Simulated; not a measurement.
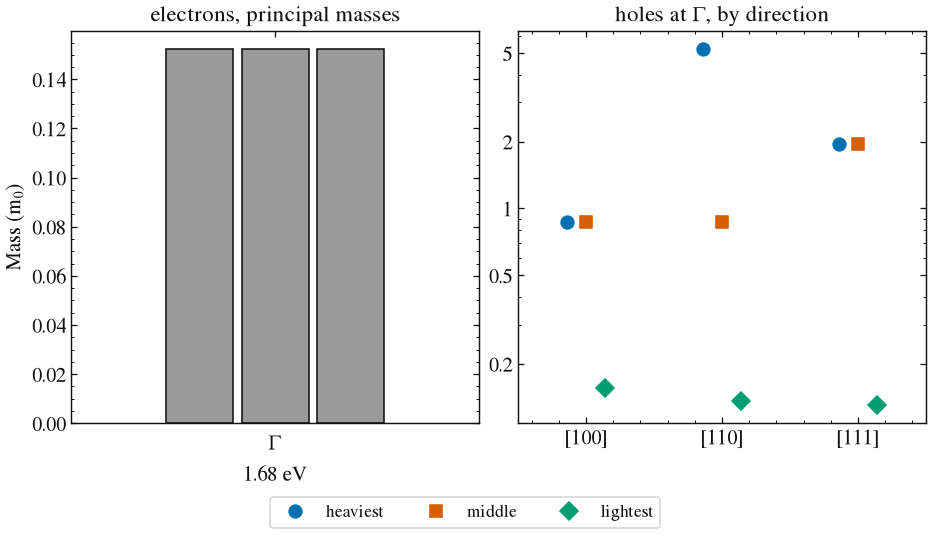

Effective masses at the band extrema of zincblende GaN, space group F-43m (No. 216), 2 atoms in the primitive cell (cubic a = 4.507 Å), in units of the free-electron mass, from finite differences of the levels. Left, the three principal masses of each conduction valley, with its energy above the valence top; right, the masses of the bands that meet at the valence top.

Method: PBEsol, all-electron LAPW, no spin polarisation, no spin-orbit coupling, 10×10×10 k mesh, fixed occupations.

Q: What are the masses of the lowest valley?

A: It lies at Γ, 1.68 eV above the valence top, and is isotropic with m* = 0.152.

Q: How do the hole masses depend on direction?

A: Along [100] 0.868, 0.868 and 0.156; along [110] 5.24, 0.867 and 0.136; along [111] 1.96, 1.96 and 0.13.

LDA, GGA and most meta-GGA functionals understate gaps. The usual form of GaN is wurtzite. Without spin-orbit coupling the bands that meet at the top aren't the heavy and light holes of experiment. An understated gap makes light masses too light.

Cost: the run behind this (2 atoms in its input) took 12 s of wall time on one thread of Arm Neoverse V1, with a peak memory of 0.28 GiB. Launch command: `dft run input.yaml --threads 1 --pin off --max-ram 3072MiB --backend cpu --events-out ev --progress --plain --runs-dir out`. The host was shared, and the program was a development build.
